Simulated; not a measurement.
Cu

```xyz
2
Lattice="2.5204 0.0000 0.0000 -1.2602 2.1828 0.0000 0.0000 0.0000 4.1161" Properties=species:S:1:pos:R:3 pbc="T T T"
Cu    0.0000    1.4552    1.0290
Cu    1.2602    0.7276    3.0871
```

Space group P6₃/mmc; a structure from a database of computed crystals, not necessarily the ambient phase; computed without spin polarisation.

The calculation used DFT PBEsol, scalar-relativistic, plane waves, PAW.

**What will maps of the valence pseudo-density and electron localisation function show?**

Cu–Cu (2.52 Å): the density is about 0.32 e/Å³ at the midpoint; the ELF is about 0.20 at the midpoint: no localised pair shows between them.

**Metal or insulator at this level of theory?**

It is metallic or semimetallic at this level of theory: no gap opens.

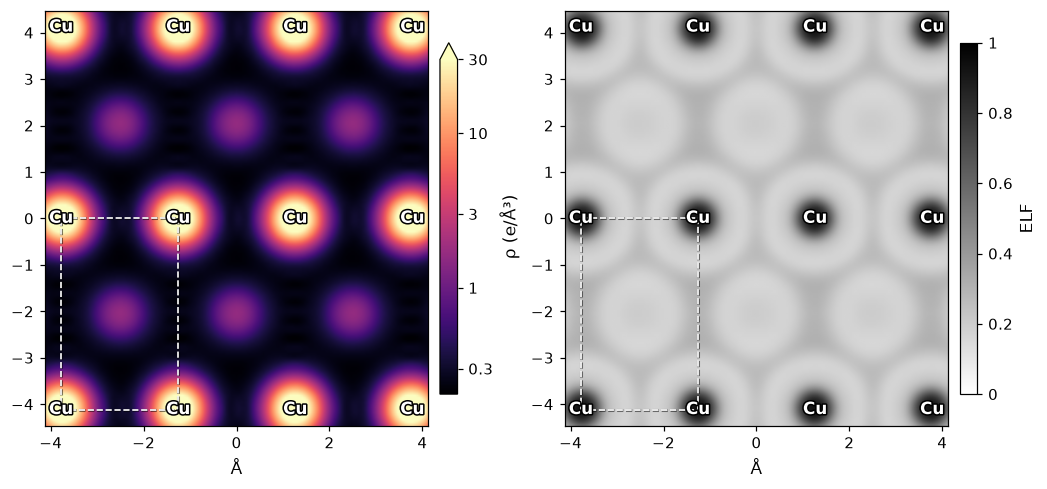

Computed valence pseudo-density and electron localisation function on the (010) plane of the conventional cell, in this order. Atoms just off the plane (Cu, 0.7 Å away) can leave unmarked features too.

The density is the valence pseudo-density of a PAW calculation; it isn't the true density close to the nuclei.

The PBEsol single point behind this (2 atoms in its input) took 24 s of wall time on one thread of Arm Neoverse N1, with a peak memory of 0.43 GiB. Launch command: `dft run input.yaml --threads 1 --pin off --max-ram 2048MiB --backend cpu --events-out ev --progress --plain --runs-dir out`. The host was shared with other jobs. The program was a development build.
